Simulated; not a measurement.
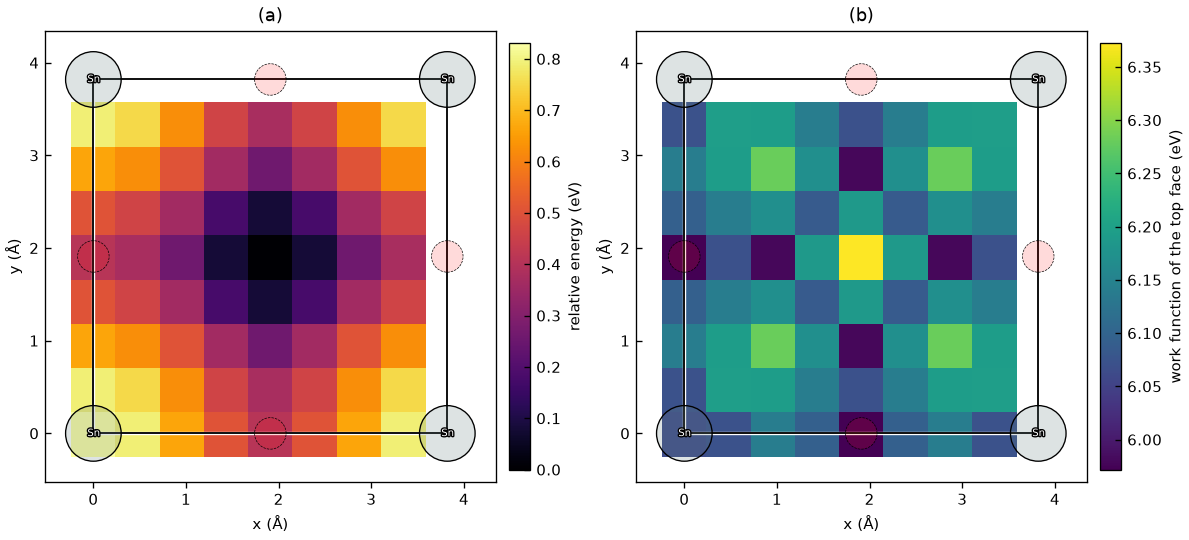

Cl on a two-dimensional sheet of SnO (4 atoms of substrate and one adsorbate in a 1 × 1 cell). 
- Cl is moved over the surface cell; relaxed at each place: the height of the adsorbate's atoms; substrate rigid; the origin of the map has the adsorbate above Sn4.
- Places are given modulo a cell vector. The map is drawn in real space over the plane of the surface.
- The grid has 8 × 8 points; 15 points were computed and 49 follow by symmetry.
- Energies: eV, counted from the lowest grid point.
- The magnetic moment jumps between some neighbouring points. With one adsorbate in each 1 × 1 cell, its nearest image is 3.8 Å away, so neighbouring adsorbates interact.
- Theory: DFT PBE+D3(BJ), scalar-relativistic, plane waves, PAW. Settings: cutoff 420 eV, k-mesh 7×7×1, gaussian smearing 0.05 eV, spin-polarised.

Panel (a) is the energy and panel (b) the computed work function of the top face on the same grid.

In the figure: one coloured cell a grid point, labelled circles for the atoms of the top layer and small ones for the second layer, the outline of one cell of the plane.

How does the work function of the top face vary over the map, and what is it at the lowest grid point?

It runs from 5.97 eV at a bridge site between two Sn atoms, over a second-layer O atom, (0/8, 4/8) of the cell vectors to 6.37 eV at a fourfold hollow over a third-layer Sn atom, (4/8, 4/8) of the cell vectors. At the lowest grid point, a fourfold hollow over a third-layer Sn atom, (4/8, 4/8) of the cell vectors, it is 6.37 eV.

PAW datasets: the set soft_1.

The run behind this (5 atoms in its input) needed 19 min of wall time on one thread of Intel Xeon Platinum 8488C (Sapphire Rapids). The command was `dft run input.yaml --threads 1 --pin off --max-ram 3072MiB --backend cpu --events-out ev --progress --plain --runs-dir out`. The host was shared, and the program was a development build.
